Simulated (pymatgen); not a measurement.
# Mg₂P₂O₇: X-ray and neutron lines compared

Mg₂P₂O₇ in the monoclinic space group C2/m, a = 6.490 Å, b = 8.280 Å, c = 4.510 Å and β = 104.1°. The two patterns below are simulations from the same structure, for Cu Kα₁ radiation (1.5406 Å) and neutrons of 1.909 Å (without magnetic scattering). The axis d doesn’t depend on the wavelength, so lines of the same planes stand at the same place.

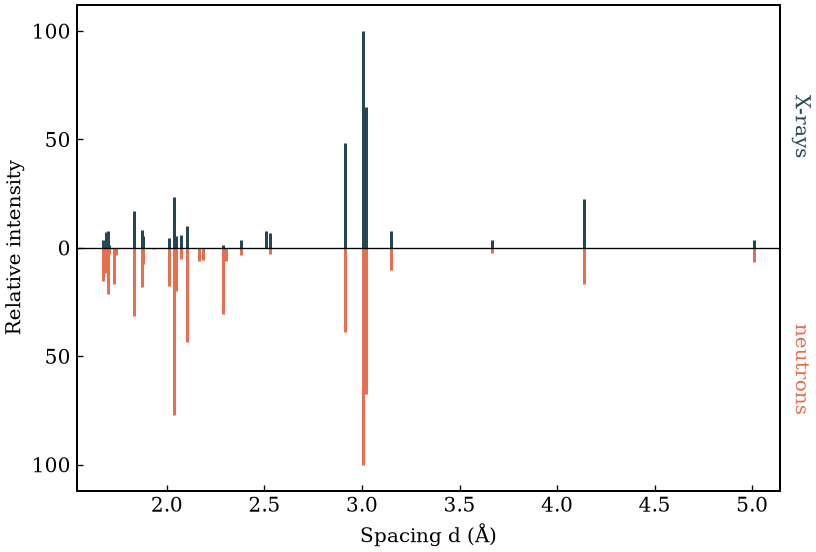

(021), at d = 3.007 Å, is the strongest line with both in the range shown. (311̄) goes from 23 % with X-rays to 77 % with neutrons. X-rays scatter from electrons, so P with 15 of them outweighs O with 8, and the atoms' scattering falls off towards small d. Neutrons scatter from nuclei, without such a fall-off, and with scattering lengths that have nothing to do with the number of electrons: 5.1 fm for P, 5.4 fm for Mg and 5.8 fm for O. The X-ray pattern was computed with the atoms at rest, the neutron pattern with B factors of 1.6 to 1.7 Å². Both patterns are scaled to their strongest line in the range shown; lines under about 1 % are missing.

Wall times of the underlying runs (pymatgen, Mg2P2O7), all on 1 thread of Arm Neoverse N1, shared host:

| run | wall time |
| --- | --- |
| X-ray powder pattern | 2.4 s |
| neutron powder pattern | 2.3 s |
